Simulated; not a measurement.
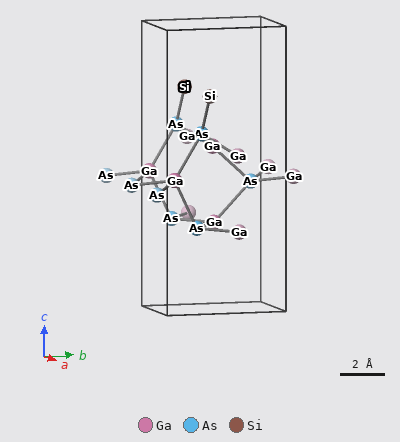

Fig. 1: The input geometry (ball-and-stick view of the cell of the calculation, with the vacuum cut short, seen slightly off an axis; neighbours outside the cell are drawn fainter). An atom can appear more than once, as a periodic image.

# Geometry relaxation, with input and output: Ga₃SiAs₃ (part 1 of 2)

Ga₃SiAs₃ (slab, 7 atoms in the cell), computed with DFT PBE, scalar-relativistic, plane waves, PAW, PAW set soft_1, spin-polarised.

The structure derives from an entry of the Crystallography Open Database. The input holds or restrains some coordinates. Forces given for the steps count only the free coordinates.

**Output**
```
Engine: dft, aarch64-unknown-linux-gnu
Pseudopotentials: kind: paw
Pseudopotential: Ga, paw, valence charge 13, recommended cutoff 420 eV (normal), [file]
Pseudopotential: As, paw, valence charge 15, recommended cutoff 420 eV (normal), [file]
Pseudopotential: Si, paw, valence charge 4, recommended cutoff 420 eV (normal), [file]
Functional definition: PBE
  parameter kappa = 0.804
  parameter beta = 0.06672455060314922
  exchange = pbe_x(kappa = kappa, mu = beta*pi^2/3)
  correlation = pbe_c(beta = beta)
Crystal: 7 atoms, lattice volume = 464.396 Å³
Basis set: ecut = 420 eV, 9113 PW (Γ), exchange–correlation on 60×80×270 points (8 copies of the dense FFT grid, shifted against one another)
Bands: 54, of which v1, the nominal top of the filled ones, is band 44 counted from 1 (43 counted from 0)
Symmetry: 1 space group operations
k-points: 18 of 35 (time reversal used)
Non-local potential: Ga, projectors of the file, l = 0: 2, l = 1: 2, l = 2: 3, l = 3: 1
Non-local potential: As, projectors of the file, l = 0: 2, l = 1: 2, l = 2: 3, l = 3: 1
Non-local potential: Si, projectors of the file, l = 0: 2, l = 1: 2, l = 2: 1
PAW form: soft (Blöchl's): semilocal exchange-correlation on the pseudo side does not see the compensation charge
PAW one-centre angular grid: Ga, 590 points (default); XC on 64 Gauss nodes
PAW one-centre angular grid: As, 590 points (default); XC on 64 Gauss nodes
PAW one-centre angular grid: Si, 110 points (default); XC on 64 Gauss nodes
Initial density: superposition of atomic densities (neutral atoms: chi_scale 0, normalization atom)
Starting moments: Σ|m| = 2 μB on 1 of 7 sites
Initial wavefunctions: pseudopotential atomic-orbital guess
Functional: x = pbe(κ = 0.804, μ = 0.2195149727645171), c = pbe(β = 0.06672455060314922)
SCF iter   1: F=—  HF=-26550.939523 eV  |F-HF|=—  |Δ(HF+E_count)|=         —  Δρ=1.09e-2 (↑1.09e-2 ↓1.09e-2)  dr2=3.13e0  dr2_m=1.23e-1  M=1.173 μB ∫|m|=1.309 μB  β_m=0.30  ethr=3.10e-3  p=0.000 e·Å  D=1.93e-7 V/Å  ΔV_dip=-0.00 eV  dr2_dipole=1.41e-1  V_vac-E_F(+/−)=5.25/5.25 eV  ⟨swp⟩=7.4  Hψ=8327  notcnv=0
efield: sawtooth ramp at fractional position 0.8390 (placed from the atoms, in the widest stretch of the axis that holds none; the zero of the levels goes with the place), width 0.0400; the density the first Hamiltonian is built on has a dipole p = 0.000 e·Å; the dipole correction subtracts the counter field D = 1.93e-7 V/Å, which shifts the + side's vacuum level by -0.00 eV against the − side's; the planar-averaged density in the ramp window peaks in size at 2.7e-6 e/Å³
preconditioner: auto → LDOS  [metal: Δε(μ)=0.037 eV  Ē_g=12.774 eV  σ=0.050 eV  W_gap=0.40  n_scr=72 (ndim 8)  ℏωp=13.1 eV  f_vac=0.560  D(μ)=2.77/eV (n_scr^D=6)]
spin=Collinear: LDOS preconditioning applied to the charge; magnetization (m = ρ↑ − ρ↓) channel mixes plain (no charge-response kernel on spin).
SCF iter   2: F=—  HF=-26550.608130 eV  |F-HF|=—  |Δ(HF+E_count)|=   3.31e-1  Δρ=7.80e-3 (↑7.80e-3 ↓7.66e-3)  dr2=1.38e0  dr2_m=7.03e-2  M=1.146 μB ∫|m|=1.275 μB  β_m=0.30  ethr=3.10e-3  p=-0.013 e·Å  D=-5.13e-3 V/Å  ΔV_dip=0.10 eV  dr2_dipole=6.66e-2  V_vac-E_F(+/−)=5.01/4.91 eV  ⟨swp⟩=2.0  Hψ=2483  notcnv=0  defer=141  κ⁻¹=1.0e0(r=1)
SCF iter   3: F=—  HF=-26550.416570 eV  |F-HF|=—  |Δ(HF+E_count)|=   1.92e-1  Δρ=3.55e-3 (↑3.55e-3 ↓3.42e-3)  dr2=7.43e-2  dr2_m=3.68e-2  M=1.148 μB ∫|m|=1.278 μB  β_m=0.30  ethr=1.57e-3  p=-0.039 e·Å  D=-1.52e-2 V/Å  ΔV_dip=0.30 eV  dr2_dipole=5.70e-3  V_vac-E_F(+/−)=4.57/4.27 eV  ⟨swp⟩=3.1  Hψ=2645  notcnv=0  defer=141  κ⁻¹=1.6e-2(r=2)
SCF iter   4: F=—  HF=-26550.448097 eV  |F-HF|=—  |Δ(HF+E_count)|=   3.15e-2  Δρ=2.37e-3 (↑2.37e-3 ↓2.29e-3)  dr2=1.29e-2  dr2_m=2.12e-2  M=1.144 μB ∫|m|=1.267 μB  β_m=0.30  ethr=8.45e-5  p=-0.035 e·Å  D=-1.36e-2 V/Å  ΔV_dip=0.27 eV  dr2_dipole=3.07e-3  V_vac-E_F(+/−)=4.47/4.20 eV  ⟨swp⟩=2.3  Hψ=3361  notcnv=0  defer=148  κ⁻¹=2.8e-3(r=3)
SCF iter   5: F=—  HF=-26550.470850 eV  |F-HF|=—  |Δ(HF+E_count)|=   2.28e-2  Δρ=1.75e-3 (↑1.75e-3 ↓1.71e-3)  dr2=1.98e-3  dr2_m=1.22e-2  M=1.143 μB ∫|m|=1.260 μB  β_m=0.30  ethr=1.46e-5  p=-0.030 e·Å  D=-1.18e-2 V/Å  ΔV_dip=0.23 eV  dr2_dipole=1.46e-4  V_vac-E_F(+/−)=4.40/4.16 eV  ⟨swp⟩=2.0  Hψ=2331  notcnv=0  defer=149  κ⁻¹=7.0e-4(r=4)
SCF iter   6: F=—  HF=-26550.483735 eV  |F-HF|=—  |Δ(HF+E_count)|=   1.29e-2  Δρ=1.34e-3 (↑1.34e-3 ↓1.29e-3)  dr2=7.81e-4  dr2_m=7.30e-3  M=1.143 μB ∫|m|=1.253 μB  β_m=0.30  ethr=2.25e-6  p=-0.027 e·Å  D=-1.07e-2 V/Å  ΔV_dip=0.21 eV  dr2_dipole=1.04e-4  V_vac-E_F(+/−)=4.38/4.17 eV  ⟨swp⟩=2.1  Hψ=2347  notcnv=0  defer=147  κ⁻¹=9.7e-5(r=5)
SCF iter   7: F=—  HF=-26550.491391 eV  |F-HF|=—  |Δ(HF+E_count)|=   7.66e-3  Δρ=1.03e-3 (↑1.03e-3 ↓9.94e-4)  dr2=2.14e-4  dr2_m=4.35e-3  M=1.143 μB ∫|m|=1.249 μB  β_m=1.20  ethr=8.87e-7  p=-0.026 e·Å  D=-1.02e-2 V/Å  ΔV_dip=0.20 eV  dr2_dipole=2.53e-5  V_vac-E_F(+/−)=4.36/4.16 eV  ⟨swp⟩=2.2  Hψ=2342  notcnv=0  defer=147
Mixer restart at iter 7: flushing history
spin-set hold released at iteration 7 (site moments contracting): the magnetisation degrees of freedom join the quasi-Newton model from the next iteration; the mixer history was flushed
SCF iter   8: F=—  HF=-26550.503755 eV  |F-HF|=—  |Δ(HF+E_count)|=   1.24e-2  Δρ=2.27e-4 (↑2.27e-4 ↓1.72e-4)  dr2=6.44e-4  dr2_m=1.32e-4  M=1.141 μB ∫|m|=1.235 μB  β_m=0.33  ethr=2.43e-7  p=-0.026 e·Å  D=-1.02e-2 V/Å  ΔV_dip=0.20 eV  dr2_dipole=1.01e-4  V_vac-E_F(+/−)=4.34/4.13 eV  ⟨swp⟩=4.0  Hψ=3725  notcnv=0  defer=147
density mixer auto → msr1: a metal under ldos (density of states about μ 0.66 of a free-electron gas's, 72 screened modes)
SCF iter   9: F=—  HF=-26550.503495 eV  |F-HF|=—  |Δ(HF+E_count)|=   2.60e-4  Δρ=1.73e-4 (↑1.73e-4 ↓1.33e-4)  dr2=3.65e-4  dr2_m=7.75e-5  M=1.141 μB ∫|m|=1.234 μB  β_m=0.66  ethr=2.43e-7  p=-0.026 e·Å  D=-1.02e-2 V/Å  ΔV_dip=0.20 eV  dr2_dipole=6.31e-5  V_vac-E_F(+/−)=4.33/4.13 eV  ⟨swp⟩=2.0  Hψ=2271  notcnv=0  defer=150
SCF iter  10: F=—  HF=-26550.503422 eV  |F-HF|=—  |Δ(HF+E_count)|=   7.23e-5  Δρ=3.54e-5 (↑3.54e-5 ↓2.82e-5)  dr2=1.94e-5  dr2_m=2.91e-6  M=1.141 μB ∫|m|=1.230 μB  β_m=0.73  ethr=2.43e-7  p=-0.026 e·Å  D=-1.01e-2 V/Å  ΔV_dip=0.20 eV  dr2_dipole=9.83e-7  V_vac-E_F(+/−)=4.33/4.13 eV  ⟨swp⟩=2.3  Hψ=2317  notcnv=0  defer=150
SCF iter  11: F=—  HF=-26550.503437 eV  |F-HF|=—  |Δ(HF+E_count)|=   1.45e-5  Δρ=1.72e-5 (↑1.72e-5 ↓1.41e-5)  dr2=4.65e-6  dr2_m=7.33e-7  M=1.140 μB ∫|m|=1.229 μB  β_m=0.79  ethr=1.78e-8  p=-0.026 e·Å  D=-1.01e-2 V/Å  ΔV_dip=0.20 eV  dr2_dipole=1.53e-6  V_vac-E_F(+/−)=4.33/4.13 eV  ⟨swp⟩=15.1  Hψ=9473  notcnv=0
SCF iter  12: F=—  HF=-26550.503441 eV  |F-HF|=—  |Δ(HF+E_count)|=   4.23e-6  Δρ=7.09e-6 (↑7.09e-6 ↓5.32e-6)  dr2=1.37e-6  dr2_m=1.07e-7  M=1.140 μB ∫|m|=1.228 μB  β_m=0.73  ethr=5.29e-9  p=-0.026 e·Å  D=-1.00e-2 V/Å  ΔV_dip=0.20 eV  dr2_dipole=6.72e-7  V_vac-E_F(+/−)=4.33/4.13 eV  ⟨swp⟩=7.5  Hψ=6941  notcnv=0
SCF iter  13: F=—  HF=-26550.503441 eV  |F-HF|=—  |Δ(HF+E_count)|=   1.70e-7  Δρ=4.06e-6 (↑4.06e-6 ↓2.94e-6)  dr2=1.95e-7  dr2_m=4.57e-8  M=1.140 μB ∫|m|=1.228 μB  β_m=0.86  ethr=1.55e-9  p=-0.026 e·Å  D=-1.01e-2 V/Å  ΔV_dip=0.20 eV  dr2_dipole=6.91e-8  V_vac-E_F(+/−)=4.33/4.13 eV  ⟨swp⟩=5.2  Hψ=5369  notcnv=0
SCF iter  14: F=-26550.503441 eV  HF=-26550.503441 eV  |F-HF|=6.07e-8  |Δ(HF+E_count)|=   2.40e-7  Δρ=2.03e-6 (↑2.03e-6 ↓1.79e-6)  dr2=7.29e-8  dr2_m=9.21e-9  M=1.140 μB ∫|m|=1.228 μB  ethr=2.22e-10  p=-0.026 e·Å  D=-1.01e-2 V/Å  ΔV_dip=0.20 eV  dr2_dipole=1.77e-8  V_vac-E_F(+/−)=4.33/4.13 eV  ⟨swp⟩=5.2  Hψ=5016  notcnv=0
SCF 1 converged in 14 iterations: F = -26550.503441 eV  dr2 = 7.29e-8
  greatest PAW one-centre occupation: 0.999 electrons in one spin orbital (limit 2), on the As atom at site 5 (counted from 0), in its partial waves of l = 2
relax step   1: F+E_penalty+E_count = -26550.50344140 eV  Δ(F+E_penalty+E_count) = +0.000e0 eV  max|allowed force component| = 1.305e-1 eV/Å  Δτ_max = 0.0000 Å  (14 SCF iters, dr2 threshold 1.56e-5 eV, accepted)
Initial density: handed on by an earlier stage of this run
Starting moments: Σ|m| = 2 μB on 1 of 7 sites; this step starts from the density that it was given
Initial wavefunctions: those handed on with the density
iter 1 solved again at ethr=7.03e-7 eV; its pass at ethr=3.10e-3 eV (dr2=6.19e-4 eV) is discarded
SCF iter   1: F=—  HF=-26550.504728 eV  |F-HF|=—  |Δ(HF+E_count)|=         —  Δρ=1.51e-4 (↑1.08e-4 ↓1.51e-4)  dr2=6.54e-4  dr2_m=3.80e-5  M=1.141 μB ∫|m|=1.230 μB  β_m=1.20  ethr=7.03e-7  p=-0.026 e·Å  D=-1.01e-2 V/Å  ΔV_dip=0.20 eV  dr2_dipole=1.90e-4  V_vac-E_F(+/−)=4.33/4.13 eV  ⟨swp⟩=2.0  Hψ=5290  notcnv=0  defer=143
efield: sawtooth ramp at fractional position 0.8390 (handed on by an earlier solve), width 0.0400; the density the first Hamiltonian is built on has a dipole p = -0.026 e·Å; the dipole correction subtracts the counter field D = -1.01e-2 V/Å, which shifts the + side's vacuum level by +0.20 eV against the − side's; the planar-averaged density in the ramp window peaks in size at 3.4e-6 e/Å³
preconditioner: auto → LDOS  [metal: Δε(μ)=0.015 eV  Ē_g=12.960 eV  σ=0.050 eV  W_gap=0.17  n_scr=72 (ndim 8)  ℏωp=13.1 eV  f_vac=0.577  D(μ)=2.12/eV (n_scr^D=4)]
spin=Collinear: LDOS preconditioning applied to the charge; magnetization (m = ρ↑ − ρ↓) channel mixes plain (no charge-response kernel on spin).
SCF iter   2: F=—  HF=-26550.504823 eV  |F-HF|=—  |Δ(HF+E_count)|=   9.53e-5  Δρ=6.54e-5 (↑5.72e-5 ↓6.54e-5)  dr2=1.97e-4  dr2_m=1.93e-6  M=1.141 μB ∫|m|=1.232 μB  β_m=0.38  ethr=7.03e-7  p=-0.025 e·Å  D=-9.91e-3 V/Å  ΔV_dip=0.20 eV  dr2_dipole=4.33e-5  V_vac-E_F(+/−)=4.33/4.13 eV  ⟨swp⟩=2.0  Hψ=2195  notcnv=0  defer=143
density mixer auto → msr1: a metal under ldos (density of states about μ 0.66 of a free-electron gas's, 72 screened modes)
SCF iter   3: F=—  HF=-26550.504780 eV  |F-HF|=—  |Δ(HF+E_count)|=   4.31e-5  Δρ=5.15e-5 (↑5.15e-5 ↓4.84e-5)  dr2=1.43e-5  dr2_m=8.55e-6  M=1.141 μB ∫|m|=1.234 μB  β_m=0.68  ethr=2.24e-7  p=-0.025 e·Å  D=-9.80e-3 V/Å  ΔV_dip=0.19 eV  dr2_dipole=5.40e-7  V_vac-E_F(+/−)=4.33/4.14 eV  ⟨swp⟩=2.0  Hψ=2300  notcnv=0  defer=143
iter 4 did not close the SCF: its close was put off for a magnetic moment that had not settled (scf_convergence_deferred on its scf_iter line)
SCF iter   4: F=-26550.504808 eV  HF=-26550.504808 eV  |F-HF|=5.67e-7  |Δ(HF+E_count)|=   2.81e-5  Δρ=5.99e-6 (↑5.99e-6 ↓5.82e-6)  dr2=9.97e-7  dr2_m=8.70e-8  M=1.141 μB ∫|m|=1.234 μB  β_m=0.70  ethr=1.21e-9  p=-0.025 e·Å  D=-9.80e-3 V/Å  ΔV_dip=0.19 eV  dr2_dipole=4.55e-7  V_vac-E_F(+/−)=4.33/4.14 eV  ⟨swp⟩=10.8  Hψ=9790  notcnv=0
iter 5 did not close the SCF: its close was put off for a magnetic moment that had not settled (scf_convergence_deferred on its scf_iter line)
SCF iter   5: F=-26550.504809 eV  HF=-26550.504809 eV  |F-HF|=9.01e-9  |Δ(HF+E_count)|=   4.22e-7  Δρ=3.29e-6 (↑3.00e-6 ↓3.29e-6)  dr2=2.49e-7  dr2_m=2.62e-8  M=1.141 μB ∫|m|=1.234 μB  β_m=0.76  ethr=1.13e-9  p=-0.025 e·Å  D=-9.86e-3 V/Å  ΔV_dip=0.20 eV  dr2_dipole=8.45e-9  V_vac-E_F(+/−)=4.33/4.14 eV  ⟨swp⟩=5.0  Hψ=6641  notcnv=0
iter 6 did not close the SCF: its close was put off for a magnetic moment that had not settled (scf_convergence_deferred on its scf_iter line)
SCF iter   6: F=-26550.504809 eV  HF=-26550.504809 eV  |F-HF|=2.28e-8  |Δ(HF+E_count)|=   1.71e-7  Δρ=1.58e-6 (↑1.58e-6 ↓1.48e-6)  dr2=5.60e-8  dr2_m=5.35e-9  M=1.141 μB ∫|m|=1.234 μB  β_m=0.72  ethr=2.83e-10  p=-0.025 e·Å  D=-9.85e-3 V/Å  ΔV_dip=0.20 eV  dr2_dipole=2.01e-8  V_vac-E_F(+/−)=4.33/4.14 eV  ⟨swp⟩=4.4  Hψ=6131  notcnv=0
SCF iter   7: F=-26550.504809 eV  HF=-26550.504809 eV  |F-HF|=8.52e-9  |Δ(HF+E_count)|=   3.10e-8  Δρ=7.11e-7 (↑7.11e-7 ↓5.97e-7)  dr2=1.15e-8  dr2_m=1.22e-9  M=1.141 μB ∫|m|=1.234 μB  ethr=6.37e-11  p=-0.025 e·Å  D=-9.86e-3 V/Å  ΔV_dip=0.20 eV  dr2_dipole=4.69e-9  V_vac-E_F(+/−)=4.33/4.14 eV  ⟨swp⟩=2.4  Hψ=5967  notcnv=0
SCF 2 converged in 7 iterations: F = -26550.504809 eV  dr2 = 1.15e-8
relax step   2: F+E_penalty+E_count = -26550.50480895 eV  Δ(F+E_penalty+E_count) = -1.368e-3 eV  max|allowed force component| = 5.274e-2 eV/Å  Δτ_max = 0.0150 Å  (7 SCF iters, dr2 threshold 1.06e-6 eV, accepted)
SCF iter   1: F=—  HF=-26550.505016 eV  |F-HF|=—  |Δ(HF+E_count)|=         —  Δρ=1.04e-4 (↑7.37e-5 ↓1.04e-4)  dr2=2.98e-4  dr2_m=1.82e-5  M=1.142 μB ∫|m|=1.236 μB  β_m=1.20  ethr=3.57e-6  p=-0.025 e·Å  D=-9.86e-3 V/Å  ΔV_dip=0.20 eV  dr2_dipole=8.89e-5  V_vac-E_F(+/−)=4.33/4.14 eV  ⟨swp⟩=2.0  Hψ=3270  notcnv=0  defer=135
efield: sawtooth ramp at fractional position 0.8390 (handed on by an earlier solve), width 0.0400; the density the first Hamiltonian is built on has a dipole p = -0.025 e·Å; the dipole correction subtracts the counter field D = -9.86e-3 V/Å, which shifts the + side's vacuum level by +0.20 eV against the − side's; the planar-averaged density in the ramp window peaks in size at 3.4e-6 e/Å³
preconditioner: auto → LDOS  [metal: Δε(μ)=0.016 eV  Ē_g=12.956 eV  σ=0.050 eV  W_gap=0.17  n_scr=72 (ndim 8)  ℏωp=13.1 eV  f_vac=0.577  D(μ)=2.15/eV (n_scr^D=4)]
spin=Collinear: LDOS preconditioning applied to the charge; magnetization (m = ρ↑ − ρ↓) channel mixes plain (no charge-response kernel on spin).
SCF iter   2: F=—  HF=-26550.505065 eV  |F-HF|=—  |Δ(HF+E_count)|=   4.89e-5  Δρ=4.45e-5 (↑3.86e-5 ↓4.45e-5)  dr2=9.00e-5  dr2_m=8.92e-7  M=1.142 μB ∫|m|=1.237 μB  β_m=0.38  ethr=3.39e-7  p=-0.025 e·Å  D=-9.74e-3 V/Å  ΔV_dip=0.19 eV  dr2_dipole=1.96e-5  V_vac-E_F(+/−)=4.34/4.14 eV  ⟨swp⟩=2.0  Hψ=2640  notcnv=0  defer=135
density mixer auto → msr1: a metal under ldos (density of states about μ 0.66 of a free-electron gas's, 72 screened modes)
SCF iter   3: F=—  HF=-26550.505074 eV  |F-HF|=—  |Δ(HF+E_count)|=   9.57e-6  Δρ=3.52e-5 (↑3.52e-5 ↓3.29e-5)  dr2=6.93e-6  dr2_m=3.94e-6  M=1.142 μB ∫|m|=1.238 μB  β_m=0.67  ethr=1.02e-7  p=-0.025 e·Å  D=-9.67e-3 V/Å  ΔV_dip=0.19 eV  dr2_dipole=2.71e-7  V_vac-E_F(+/−)=4.34/4.14 eV  ⟨swp⟩=2.0  Hψ=2289  notcnv=0  defer=135
SCF iter   4: F=—  HF=-26550.505087 eV  |F-HF|=—  |Δ(HF+E_count)|=   1.29e-5  Δρ=4.50e-6 (↑4.50e-6 ↓4.49e-6)  dr2=6.63e-7  dr2_m=4.38e-8  M=1.142 μB ∫|m|=1.238 μB  β_m=0.66  ethr=7.87e-9  p=-0.025 e·Å  D=-9.66e-3 V/Å  ΔV_dip=0.19 eV  dr2_dipole=2.69e-7  V_vac-E_F(+/−)=4.34/4.14 eV  ⟨swp⟩=2.1  Hψ=2310  notcnv=0  defer=135
SCF iter   5: F=—  HF=-26550.505087 eV  |F-HF|=—  |Δ(HF+E_count)|=   1.68e-7  Δρ=2.54e-6 (↑2.33e-6 ↓2.54e-6)  dr2=1.22e-7  dr2_m=1.54e-8  M=1.142 μB ∫|m|=1.238 μB  β_m=0.72  ethr=1.14e-10  p=-0.025 e·Å  D=-9.70e-3 V/Å  ΔV_dip=0.19 eV  dr2_dipole=2.43e-9  V_vac-E_F(+/−)=4.34/4.14 eV  ⟨swp⟩=11.6  Hψ=9253  notcnv=0
iter 6 did not close the SCF: its close was put off for a magnetic moment that had not settled (scf_convergence_deferred on its scf_iter line)
SCF iter   6: F=-26550.505087 eV  HF=-26550.505087 eV  |F-HF|=5.65e-9  |Δ(HF+E_count)|=   1.05e-7  Δρ=1.17e-6 (↑1.17e-6 ↓1.12e-6)  dr2=2.52e-8  dr2_m=2.96e-9  M=1.142 μB ∫|m|=1.238 μB  β_m=0.70  ethr=1.14e-10  p=-0.025 e·Å  D=-9.70e-3 V/Å  ΔV_dip=0.19 eV  dr2_dipole=8.11e-9  V_vac-E_F(+/−)=4.34/4.14 eV  ⟨swp⟩=6.0  Hψ=6813  notcnv=0
iter 7 did not close the SCF: its close was put off for a magnetic moment that had not settled (scf_convergence_deferred on its scf_iter line)
SCF iter   7: F=-26550.505087 eV  HF=-26550.505087 eV  |F-HF|=5.22e-9  |Δ(HF+E_count)|=   1.86e-8  Δρ=4.63e-7 (↑4.63e-7 ↓3.84e-7)  dr2=5.73e-9  dr2_m=4.93e-10  M=1.142 μB ∫|m|=1.239 μB  β_m=0.66  ethr=2.86e-11  p=-0.025 e·Å  D=-9.71e-3 V/Å  ΔV_dip=0.19 eV  dr2_dipole=2.60e-9  V_vac-E_F(+/−)=4.34/4.14 eV  ⟨swp⟩=3.0  Hψ=6217  notcnv=0
SCF iter   8: F=-26550.505087 eV  HF=-26550.505087 eV  |F-HF|=5.82e-11  |Δ(HF+E_count)|=   2.15e-9  Δρ=1.93e-7 (↑1.93e-7 ↓1.75e-7)  dr2=4.33e-10  dr2_m=1.12e-10  M=1.142 μB ∫|m|=1.239 μB  ethr=6.52e-12  p=-0.025 e·Å  D=-9.71e-3 V/Å  ΔV_dip=0.19 eV  dr2_dipole=8.19e-11  V_vac-E_F(+/−)=4.34/4.14 eV  ⟨swp⟩=1.7  Hψ=5806  notcnv=0
SCF 3 converged in 8 iterations: F = -26550.505087 eV  dr2 = 4.33e-10
relax step   3: F+E_penalty+E_count = -26550.50508742 eV  Δ(F+E_penalty+E_count) = -2.785e-4 eV  max|allowed force component| = 1.228e-3 eV/Å  Δτ_max = 0.0104 Å  (8 SCF iters, accepted)
```

A run of the PBE relaxation behind this (7 atoms in its input) took 1.8 min on 4 threads of Arm Neoverse V1, with a peak memory of 1.3 GiB. The command was `dft run input.yaml --threads 4 --pin off --max-ram 12288MiB --backend cpu --events-out ev --progress --plain --runs-dir out`. The host was shared with other jobs. The program was a development build.
